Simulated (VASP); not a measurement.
# Where the states of SiC lie

SiC (space group P6₃mc, No. 186), a = 3.060 Å and c = 10.019 Å. Computed with LDA in VASP (12 × 12 × 4 k-points). The cell was relaxed with LDA. Zero is the top of the valence band.

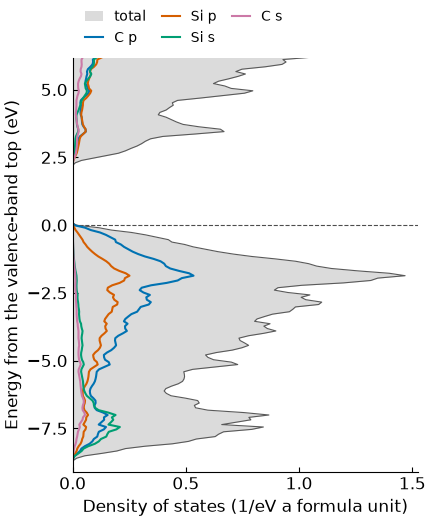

On the mesh of the run the filled and the empty states are 2.17 eV apart. From about −8.6 eV up to zero the filled states follow one another without a break and hold 6 electrons a formula unit. The run's other 2 electrons a formula unit lie deeper. Gaps from LDA tend to fall short of measured ones. The curves by orbital count only what lies inside spheres round the atoms.

Cost of the run (VASP, SCF and DOS, LDA, SiC, 8 atoms, k-mesh 12×12×4, cutoff 520 eV): 47 s of wall time on 4 MPI ranks of Intel Xeon Platinum 8488C (Sapphire Rapids), shared host.
